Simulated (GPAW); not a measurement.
# Magnetic state of CrBr2 from several starts, part 2 of 2

Wanted: the moments of CrBr2 and the energy of each order that was tried.

GPAW 26.7.0; PBE with U = 3.5 eV on Cr d; plane waves with GPAW's PAW setups, scalar-relativistic.

So far, largest spin moment in the augmentation sphere (μB): step 2 (run 1 (ferro +)) 3.60; step 3 (order 2, typed as antiferro q=(0,1/2,0) +-) 3.59.

## 4. Order 3, typed as antiferro q=(1/2,1/2,0) +-

Reversing part of the moments tests the sign of the couplings between them.

This order needs a doubled cell of 6 atoms. Its mesh is chosen so that both cells sample the same points.

order3.py reads:

```python
import json
import numpy as np
from ase import Atoms
from ase.parallel import paropen, parprint
from gpaw import GPAW

atoms = Atoms(['Cr', 'Cr', 'Br', 'Br', 'Br', 'Br'],
    cell=[[7.489338, -3.66211, 0.0],
         [7.489338, 0.0, 0.0],
         [-0.726847, 0.0, 6.465946]],
    scaled_positions=[[0.0, 0.0, 0.0],
         [0.5, 0.0, 0.0],
         [0.0, 0.645774, 0.233228],
         [0.5, 0.645774, 0.233228],
         [0.0, 0.354226, 0.766772],
         [0.5, 0.354226, 0.766772]],
    pbc=True,
    magmoms=[3.0, -3.0, 0.0, 0.0, 0.0, 0.0])
atoms.calc = GPAW(mode={'name': 'pw', 'ecut': 550},
    xc='PBE',
    kpts={'size': (4, 8, 4), 'gamma': True},
    occupations={'name': 'fermi-dirac', 'width': 0.05},
    convergence={'density': 1e-05, 'energy': 1e-05},
    maxiter=200,
    setups={'Cr': ':d,3.5'},
    symmetry={'tolerance': 1e-4},
    txt='order3.txt')
e = atoms.get_potential_energy(force_consistent=True)
res = {'free_energy': e, 'energy_sigma0': atoms.get_potential_energy(), 'fermi_energy': atoms.calc.get_fermi_level()}
res['moments'] = atoms.get_magnetic_moments().tolist()
res['total'] = atoms.get_magnetic_moment()
parprint('site moments (muB):', np.round(res['moments'], 3))
parprint(f"total moment: {res['total']:.3f} muB")
parprint(f'free energy: {e:.6f} eV')
atoms.calc.write('order3.gpw')
with paropen('results.json', 'w') as f:
    json.dump(res, f)
```

Launch:

```console
OMP_NUM_THREADS=1 mpirun -n 4 gpaw python order3.py > order3.log
```

The program printed:

```text
UserWarning: The angles between your unit-cell vectors are 96.4, 95.8 and 26.1 degrees.  Results may be wrong!  Please Niggli-reduce your unit-cell so that the angles are closer to 90 degrees:

  from ase.build import niggli_reduce
  niggli_reduce(atoms)

[...]
|         25 |         7.265 |     0.000 |         7.265 |     0.000 |
|         26 |         7.392 |     0.000 |         7.392 |     0.000 |
|         27 |         7.526 |     0.000 |         7.526 |     0.000 |

Gap: 3.226 eV
Transition (v -> c):
  (s=0, k=2, n=19, [0.00, 0.00, 0.50]) -> (s=1, k=32, n=20, [0.25, 0.00, 0.25])
Direct/indirect transitions are different
Direct gap: 3.238 eV
Transition at: (s=0->1, k=33, n=19, [0.25, 0.00, 0.50])

[key lines of the parts left out:]
Free energy:     -29.237376
Converged in 13 steps
dipole moment: (9.924391, -20.472763, -30.543415)  # |e|*Ang
Fermi level: 2.295
```

Run time: 58 s. Hardware: 4 MPI ranks of AMD EPYC 9R45, shared host; peak memory 1.7 GiB.

The program warns that the cell vectors are strongly skewed. A reduced cell would be the safer input.

Spin moment in the augmentation sphere by atom:

| atom | spin moment in the augmentation sphere (μB) |
| --- | --- |
| Cr1 | 3.59 |
| Cr2 | -3.59 |
| Br3 | 0.05 |
| Br4 | -0.05 |
| Br5 | 0.05 |
| Br6 | -0.05 |

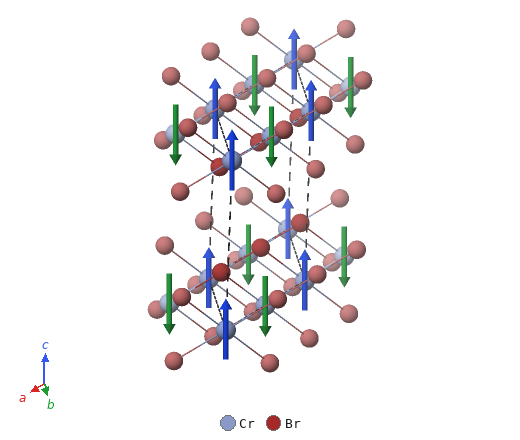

Spin moment in the augmentation sphere as arrows, the longest 3.59 μB. Up and down stand for the sign. Arrows give size and sign along the axis of quantisation, drawn up and down the page. The two directions have two colours. Some periodic images of atoms are drawn too.

Read from the output:

- magnetization: 0 μB
- final state: antiferromagnetic

It lies 3.76 meV a seeded atom under the first start, and its largest moment is 3.59 μB against 3.60 μB.

## 5. Order 4, typed as no spin polarisation

A run without seeds gives the energy of the state without moments.

nospin.py reads:

```python
import json
import numpy as np
from ase import Atoms
from ase.parallel import paropen, parprint
from gpaw import GPAW

atoms = Atoms(['Cr', 'Br', 'Br'],
    cell=[[3.744669, -1.831055, 0.0],
         [3.744669, 1.831055, 0.0],
         [-0.726847, 0.0, 6.465946]],
    scaled_positions=[[0.0, 0.0, 0.0],
         [0.645774, 0.645774, 0.233228],
         [0.354226, 0.354226, 0.766772]],
    pbc=True)
atoms.calc = GPAW(mode={'name': 'pw', 'ecut': 550},
    xc='PBE',
    kpts={'size': (8, 8, 4), 'gamma': True},
    occupations={'name': 'fermi-dirac', 'width': 0.05},
    convergence={'density': 1e-05, 'energy': 1e-05},
    maxiter=200,
    setups={'Cr': ':d,3.5'},
    symmetry={'tolerance': 1e-4},
    txt='nospin.txt')
e = atoms.get_potential_energy(force_consistent=True)
res = {'free_energy': e, 'energy_sigma0': atoms.get_potential_energy(), 'fermi_energy': atoms.calc.get_fermi_level()}
parprint(f'free energy: {e:.6f} eV')
atoms.calc.write('nospin.gpw')
with paropen('results.json', 'w') as f:
    json.dump(res, f)
```

Launch:

```console
OMP_NUM_THREADS=1 mpirun -n 4 gpaw python nospin.py > nospin.log
```

The program printed:

```text
AssertionError: {'density': np.True_, 'energy': np.True_, 'eigenstates': True}

--- nospin.txt ---
Input parameters:
  mode=PW(ecut=550),
  convergence={'density': 1e-05, 'energy': 1e-05},
  kpts=MonkhorstPack(size=(8, 8, 4), gamma=True),
  maxiter=200,
  occupations=Occupations(name='fermi-dirac', width=0.05),
  setups={'Cr': ':d,3.5'},
  symmetry=Symmetry(tolerance=0.0001),
  xc=XC(name='PBE')

Diagonalizing LCAO Hamiltonian
Converting LCAO to pw mode

            Br

                  Br

       Cr

Atoms  # Å, Bohr magnetons
[...]
|iter:   9|       4s |  -11.234967 | -3.79 | -2.55 |
|iter:  10|       4s |  -11.238341 | -4.19 | -2.92 |
[... 13 iterations left out ...]
|iter:  24|      11s |  -11.261670 | -3.69 | -3.22 |
|iter:  25|      11s |  -11.261713 | -4.23 | -3.88 |
|iter:  26|      12s |  -11.261743c| -5.44 | -3.80 |
|iter:  27|      12s |  -11.261762c| -4.78 | -4.13 |
|iter:  28|      13s |  -11.261765c| -5.64 | -4.29 |
|iter:  29|      13s |  -11.261768c| -6.57 | -4.27 |
|iter:  30|      14s |  -11.261769c| -6.87 | -5.15c|
|iter:  31|      14s |  -11.261768c| -7.64c| -4.97 |
|iter:  32|      15s |  -11.261769c| -7.11 | -5.50c|
|iter:  33|      15s |  -11.261764c| -7.12 | -5.71c|
```

The job ended after 29 s (4 MPI ranks; peak memory 0.81 GiB).

The run ended with an error.

The program's message: “AssertionError: {'density': np.True_, 'energy': np.True_, 'eigenstates': True}”

## 6. Ranking

These are free energies at a smearing of 0.05 eV, so its entropy term is in the differences. They are divided by the number of seeded atoms, so that cells of unlike size compare. Wavevectors q in the names are fractions of the reciprocal vectors of the first run's cell.

Orders:

| start | final state | typed order kept | energy over the lowest (meV a seeded atom) | largest site moment (μB) | net moment (μB a primitive cell) | mesh matched | CPU time (s) |
| --- | --- | --- | --- | --- | --- | --- | --- |
| ferro + | ferromagnetic | yes | 3.764 | 3.599 | 4 | yes | 64.13 |
| antiferro q=(0,1/2,0) +- | antiferromagnetic | yes | 2.883 | 3.588 | 0 | yes | 181.3 |
| antiferro q=(1/2,1/2,0) +- | antiferromagnetic | yes | 0 | 3.595 | 0 | yes | 230.8 |

## 7. Summary of results

```json
{
 "lowest state found": "antiferromagnetic (typed antiferro q=(1/2,1/2,0) +-)",
 "largest site moment": "3.59 μB",
 "next state": "antiferromagnetic, 2.88 meV a seeded atom higher"
}
```

The lowest state found is antiferromagnetic, reached from the start antiferro q=(1/2,1/2,0) +-, with moments up to 3.59 μB. The two lowest states lie so close that the mesh, the functional or spin–orbit coupling could swap them. 1 start gave no converged result and is missing from the ranking; where cut off, the energy had nearly settled, +3356.9 meV a seeded atom from the lowest. Only 4 starts are shown; other collinear patterns, canted and longer-period orders are not.

[Logs and program files are shortened in this print: banners, set-up blocks, solver, clock and traceback lines can be left out without a mark of their own.]

[Logs are printed without paths, hosts, clocks, repeated set-up lines and the standing remarks that a program may print on its own settings, such as how far it seeks lower states.]

[Hosts, paths, dates, database ids (printed as entryN), source tags and the programs' standing remarks are cut or masked in the printed files.]

[Where a cell is said to come from a database of computed structures, the database is the Materials Project.]
